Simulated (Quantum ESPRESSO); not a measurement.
# A series of single points on GdO

System: GdO (2 atoms in the cell).
Method: Kohn-Sham DFT of a periodic cell, PBE, SSSP 1.3 efficiency PBE, spin-polarised (Quantum ESPRESSO 7.5).

The 7 runs differ only in the geometry, by an even scaling of the cell at fixed fractional positions. The structure derives from an entry of the Crystallography Open Database.

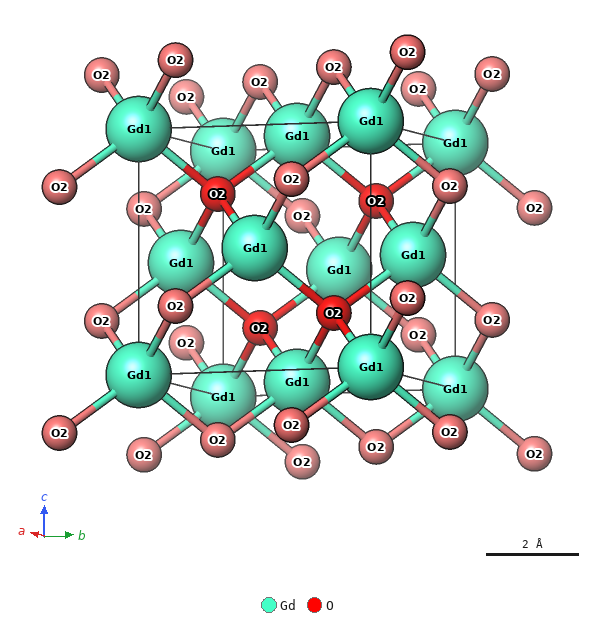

Figure 1. The structure of run 4 (ball-and-stick view of the cell 4 times as large as that of the calculation, set on its symmetry axes, seen at an oblique angle; neighbours outside the cell are drawn fainter; atoms are numbered from 1 in the order of the input). An atom can appear more than once, as a periodic image.

**Input of run 4**
```
&CONTROL
  calculation = 'scf'
  prefix = 'pwscf'
  outdir = './tmp'
  pseudo_dir = './pseudo'
  tstress = .true.
  disk_io = 'nowf'
/
&SYSTEM
  ibrav = 0
  nat = 2
  ntyp = 2
  ecutwfc = 55
  ecutrho = 440
  nbnd = 22
  occupations = 'smearing'
  smearing = 'fd'
  degauss = 0.00367493
  nspin = 2
  starting_magnetization(1) = 0.3889
  starting_magnetization(2) = 0
/
&ELECTRONS
  conv_thr = 4d-10
  electron_maxstep = 120
  mixing_beta = 0.3
/
ATOMIC_SPECIES
Gd   157.2500 Gd.paw.z_18.atompaw.wentzcovitch.v1.2.upf
O     15.9990 O.pbe-n-kjpaw_psl.0.1.UPF
CELL_PARAMETERS angstrom
   0.0000000000    2.7000000000    2.7000000000
   2.7000000000    0.0000000000    2.7000000000
   2.7000000000    2.7000000000    0.0000000000
ATOMIC_POSITIONS crystal
Gd     0.0000000000    0.0000000000    0.0000000000
O      0.7500000000    0.7500000000    0.7500000000
K_POINTS automatic
9 9 9 0 0 0
```

Command:
```bash
OMP_NUM_THREADS=1 mpirun -n 2 pw.x -nk 2 -in pw.in > pw.out
```

Run 3 differs from it as follows:
```diff
-   0.0000000000    2.7000000000    2.7000000000
-   2.7000000000    0.0000000000    2.7000000000
-   2.7000000000    2.7000000000    0.0000000000
+   0.0000000000    2.6818786486    2.6818786486
+   2.6818786486    0.0000000000    2.6818786486
+   2.6818786486    2.6818786486    0.0000000000
```

**Results, with one run withheld**

| run | volume per atom (Å³) | free energy per atom, from the lowest run given (meV) | pressure (GPa) |
| --- | --- | --- | --- |
| 1 | 18.502 | 21.87 | 6.29 |
| 2 | 18.896 | 9.03 | 3.90 |
| 3 | 19.289 | ? | ? |
| 4 | 19.683 | 0.00 | −0.34 |
| 5 | 20.077 | 2.76 | −2.16 |
| 6 | 20.470 | 9.72 | −3.82 |
| 7 | 20.864 | 20.48 | −5.25 |

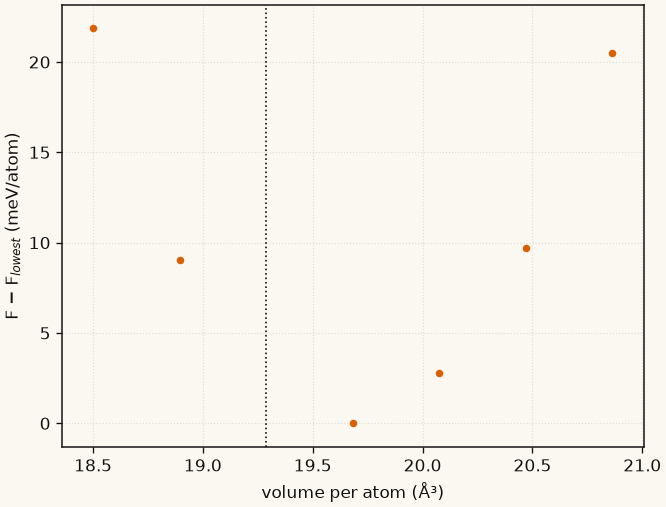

Figure 2. Free energy per atom of the runs given; the dotted line marks run 3.

Fit the runs given and predict run 3.

A cubic polynomial in V^(−2/3) (the Birch–Murnaghan form), fitted to the 6 runs given, misses them by at most 0.01 meV per atom. With x = V^(−2/3) − 0.13701 Å⁻², it reads F = 0.071931 − 499.08 x + 6.9964e+05 x² + 3.3984e+05 x³ (meV per atom). At run 3 it gives 1.94 meV per atom, and the run itself gives 1.92. The slope of the fit gives a pressure −dF/dV of 1.80 GPa there, and the run prints 1.64 GPa. The two needn't agree exactly: the fit is approximate, and the printed stress is taken on a finite basis. The fit has its minimum at 19.642 Å³ per atom, where V d²F/dV² gives 95.8 GPa: the bulk modulus at this level, since symmetry fixes the shape and the positions.

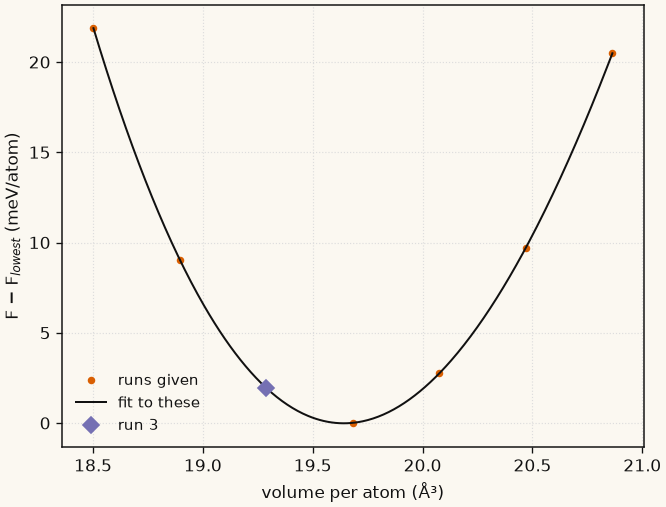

Figure 3. The fit and the withheld run.

**Some lines of the output (run 3)**
```
[...]
     total energy              =    -725.91246881 Ry
     total energy              =    -725.91288248 Ry
     total energy              =    -725.91298727 Ry
     total energy              =    -725.91297192 Ry
     total energy              =    -725.91301105 Ry
     total energy              =    -725.91301562 Ry
     total energy              =    -725.91301595 Ry
     total energy              =    -725.91301502 Ry
     total energy              =    -725.91301567 Ry
     the Fermi energy is    12.8313 ev
!    total energy              =    -725.91301567 Ry
     The total energy is F=E-TS. E is the sum of the following terms:
     Computing stress (Cartesian axis) and pressure
          total   stress  (Ry/bohr**3)                   (kbar)     P=       16.39
```

Time and hardware: 7 timed runs behind this (PBE single point; inputs of 2 atoms) took 34 to 41 s of wall time each (median 36 s), on 2 MPI ranks of AMD EPYC 9R45 (Zen 5). The hosts were shared, so the times are rough.
